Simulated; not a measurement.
# B₂H₂ (triplet): inputs that go wrong at distance B1–B2 = 1.237 Å

2 inputs are run for B₂H₂ (triplet) as typed; the log has to tell whether the result can be used and what must change.

Method: the settings change from run to run; program: unnamed code, Gaussian basis.

11 further runs of the same task are left out: 10 that didn't finish, 1 set aside as unsound or not needed.

### Step 1. The system

The geometry derives from a PBE0/def2-TZVP stationary point (not a proven minimum). One bond is set to the value named and the two fragments are kept rigid.

4 atoms, charge 0, spin multiplicity 3.

Atoms are counted from 1 here; the program's logs count them from 0.

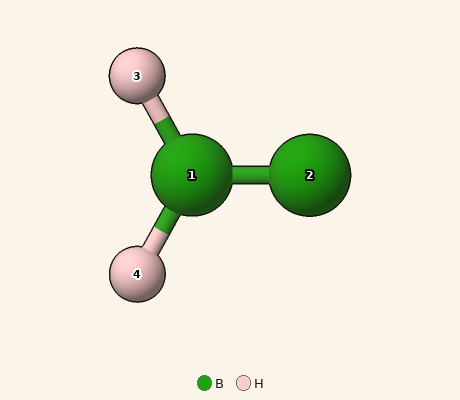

The geometry (boron green, hydrogen pink); atoms are numbered from 1 in the order of the file.

Coordinates:

```xyz
4
charge 0, multiplicity 3
B     0.00000    0.00000    0.51643
B     0.00000    0.00000   -0.72057
H     0.00000    1.04787    1.09479
H     0.00000   -1.04787    1.09479
```

### Step 2. Input 1

File in.yaml:

```yaml
crystal:
  periodic: [false, false, false]
  atoms:
    - {symbol: B, position_ang: [0.000000, 0.000000, 0.516430]}
    - {symbol: B, position_ang: [0.000000, 0.000000, -0.720570]}
    - {symbol: H, position_ang: [0.000000, 1.047868, 1.094792]}
    - {symbol: H, position_ang: [0.000000, -1.047868, 1.094792]}
basis:
  gaussian: {orbitals: STO-3G, fitting: {mean_field: def2-universal-jkfit}}
magnetization: {spin_polarized: false, initial_magnetization: 2}
correlation: {active_space: {window: {electrons: 14, orbitals: 14}}}
accuracy: high
```

Run with:

```
> dft run in.yaml --threads 1 --pin off --events-out ev --progress --plain --max-ram 2393MiB
```

The log of the run:

```text
Functional definition: HF
  name "HF"
  cite "Fock, Z. Phys. 61, 126 (1930) doi:10.1007/BF01340294"
  parent pbe
  exchange = exact_x
  correlation = 0
186 factors; integrals over basis functions are off by at most 3.4e-3 eV
mean field evaluation 1: about -1348.9592 eV, gradient 1.1e1 eV
mean field evaluation 2: about -1350.0559 eV, gradient 3.7e0 eV
mean field evaluation 4: about -1350.2943 eV, gradient 5.0e-1 eV
mean field -1350.30067464 eV, -49.6226345262 hartree, gradient 9.7e-9 eV, S^2 2.000000; 0 other end points of the search recorded, 0 dependent functions left out
reference -1350.30067464 eV, -49.6226345262 hartree; 7, 5 occupied and 5, 7 virtual orbitals, 186 factors
Error: 14 electrons in 14 orbitals form no window around the highest filled level of the reference
```

Run time: 0.06 s. Hardware: 1 thread of Arm Neoverse V1, shared host.

What is wrong: The run stopped with an error. The active window can't be built from these electrons and orbitals. Fix: choose counts that fit the spin, the electrons and the basis.

### Step 3. Input 2

File in.yaml:

```yaml
crystal:
  periodic: [false, false, false]
  atoms:
    - {symbol: B, position_ang: [0.000000, 0.000000, 0.516430]}
    - {symbol: B, position_ang: [0.000000, 0.000000, -0.720570]}
    - {symbol: H, position_ang: [0.000000, 1.047868, 1.094792]}
    - {symbol: H, position_ang: [0.000000, -1.047868, 1.094792]}
basis:
  gaussian: {orbitals: 6-31G}
magnetization: {spin_polarized: false, initial_magnetization: 3}
correlation: {method: ccsd_t, electrons: outside_noble_gas}
accuracy: high
```

Same command.

The log of the run:

```text
Error: a molecule whose nuclei and cores have a total charge of 12 cannot have a net charge of 0 together with 3 unpaired electrons
```

Wall time 0.03 s (1 thread of Arm Neoverse V1, shared host).

Diagnosis: The run was refused. The number of unpaired electrons doesn't fit the electron count. To mend it, make charge and initial_magnetization agree.

### Step 4. How the runs ended

```
input                  level                ended                                                               cause    time
    1   CASSCF(14,14)/STO-3G  stopped by an error  the active window can't be built from these electrons and orbitals  0.06 s
    2  CCSD(T) on ROHF/6-31G              refused     the number of unpaired electrons doesn't fit the electron count  0.03 s
```

1 stopped by an error, 1 refused.
